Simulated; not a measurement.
**Li2Be2C: from a guess to a relaxed structure**

The task: take a trial cell of Li2Be2C to zero force and stress.

Method: DFT PBE, scalar-relativistic, plane waves, PAW.

2 further runs of the same task are left out: 1 that didn't finish, 1 set aside as unsound or not needed.

## (1) The starting structure

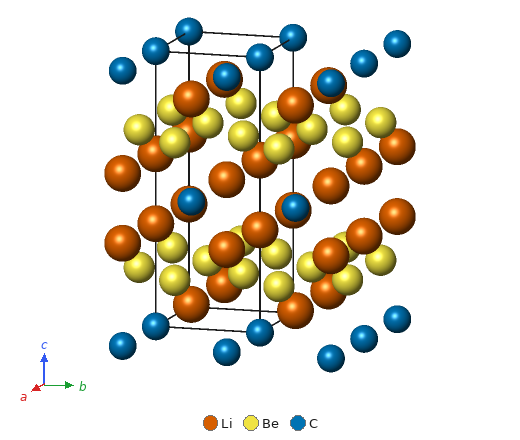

Start, viewed slightly off an axis; lithium orange, beryllium yellow, carbon blue. 2×2×1 cells are drawn. Atoms on the faces are drawn again on the opposite ones. The cell drawn here is the conventional one.

Structure file:

```xyz
5
Lattice="-1.6400 1.6400 4.2048 1.6400 -1.6400 4.2048 1.6400 1.6400 -4.2048" Properties=species:S:1:pos:R:3 pbc="T T T"
Li    0.0000    0.0000    5.2712
Li    0.0000    0.0000    3.1384
Be    0.0000    1.6400    2.1024
Be    1.6400    0.0000    2.1024
C     0.0000    0.0000    0.0000
```

Recipe of the guess: species swapped into a database cell of TmCo2Ge2 (I4/mmm, No. 139), with C on the Tm sites, Be on the Co sites and Li on the Ge sites. Lengths come from tabulated atomic sizes and are only a guess.

## (2) A first look at the guess

File input.yaml:

```yaml
crystal:
  lattice:
    - [-1.64002768, 1.64002768, 4.20477825]
    - [1.64002768, -1.64002768, 4.20477825]
    - [1.64002768, 1.64002768, -4.20477825]
  atoms:
    - { symbol: Li, position: [0.62680674, 0.62680674, 0.0] }
    - { symbol: Li, position: [0.37319326, 0.37319326, 0.0] }
    - { symbol: Be, position: [0.75, 0.25, 0.5] }
    - { symbol: Be, position: [0.25, 0.75, 0.5] }
    - { symbol: C, position: [0.0, 0.0, 0.0] }
basis:
  ecutwfc: 420
kpoints:
  mp_grid: { grid: [8, 8, 8] }
hamiltonian:
  xc: pbe
scf:
  occupations: { method: gaussian, width: 0.1 }
  lower_state_search: "off"
output:
  forces: true
  stress: true
  eigenvalues: true
```

Command:

```
dft run input.yaml --threads 1 --pin off --max-ram 2048MiB --backend cpu --events-out ev --progress --plain --runs-dir out
```

The program printed (excerpt; [...] marks lines left out):

```text
[...]
SCF converged after 6 iterations
Free energy (F): -837.285161 eV
[...]
E sigma→0 (E₀):  -837.281958 eV
Entropy (-TS):   -0.006406 eV (-1.281 meV/atom)
Fermi energy:    5.643058 eV
[...]
--- Forces (eV/Å), atoms counted from 1 ---
  atom   1  Li     0.00000000     0.00000000    -3.98337594
  atom   2  Li     0.00000000    -0.00000000     3.98337594
  atom   3  Be     0.00000000    -0.00000000     0.00000000
  atom   4  Be     0.00000000    -0.00000000     0.00000000
  atom   5  C     -0.00000000     0.00000000    -0.00000000
[...]
--- Stress (GPa, compression-positive) ---
       20.433581      -0.000000      -0.000000
       -0.000000      20.433581      -0.000000
       -0.000000      -0.000000       5.836744
  P = ⅓ Tr σ = 15.5680 GPa (155.680 kbar)
--- Band table (eV; the first three rows and the last of 59) ---
  k-point 0: bands = ["-40.4132", "-40.3027", "-5.0194", "1.3574", "2.4203", "5.8797", "5.8797", "5.9485", "5.9485", "10.9555", "11.2073", "11.4166"]
[...]
```

It took 2 s on 1 thread of Arm Neoverse V2, shared host; peak memory 0.31 GiB.

Read-out: pressure 15.6 GPa, largest force 3.98 eV/Å, gap on this mesh none (metal). A cheap, loose relaxation comes first.

## (3) Spin check on a coarse mesh

input.yaml: that of step 2 with these lines changed.

```diff
@@ -10,3 +10,3 @@
     - { symbol: Be, position: [0.25, 0.75, 0.5] }
-    - { symbol: C, position: [0.0, 0.0, 0.0] }
+    - { symbol: C, position: [0.0, 0.0, 0.0], spin: 1.0 }
 basis:
@@ -24 +24,4 @@
   eigenvalues: true
+  populations: true
+magnetization:
+  spin_polarized: true
```

Command:

```
dft run input.yaml --threads 1 --pin off --max-ram 2048MiB --backend cpu --events-out ev --progress --plain --runs-dir out
```

The program printed (excerpt; [...] marks lines left out):

```text
[...]
SCF converged after 17 iterations
Magnetization: 0.0000 μB (7.0000 up, 7.0000 down)
Absolute magnetization: 0.0000 μB (∫|ρ↑−ρ↓|, with the PAW one-centre terms)
Spin contamination: 0.0000 ħ² per cell (⟨S²⟩ above its minimum at these occupations)
[...]
--- Band table (eV; the first three rows and the last of 118) ---
  k-point 0 ↑: bands = ["-40.4132", "-40.3026", "-5.0194", "1.3574", "2.4203", "5.8796", "5.8796", "5.9486", "5.9486", "10.9554", "11.2073", "11.4167", "13.4184"]
[...]
--- Löwdin populations: 5 sites ---
  site symbol       q [e]    m [muB]
     0     Li      2.5987    -0.0000
     1     Li      2.5987    -0.0000
     2     Be      1.1531    -0.0000
     3     Be      1.1531    -0.0000
     4      C      5.2670     0.0000
  spilling = 0.087807 (of n_electrons = 14.000000)
```

Wall time 8.7 s (1 thread of Arm Neoverse V2, shared host); peak memory 0.34 GiB.

Site by site:

| atom | Löwdin electrons |
| --- | --- |
| Li1 | 2.60 |
| Li2 | 2.60 |
| Be3 | 1.15 |
| Be4 | 1.15 |
| C5 | 5.27 |

The Löwdin counts miss 1.23 of the 14 electrons, which the atomic orbitals do not span, so they are no charges.

The same cell is solved with trial moments on C. The largest site moment that stays is 0.00 μB and the cell's total 0.00 μB. The workflow keeps spin only above 0.25 μB on a site, so the next run goes without spin.

(Part 1 of 3 ends here.)
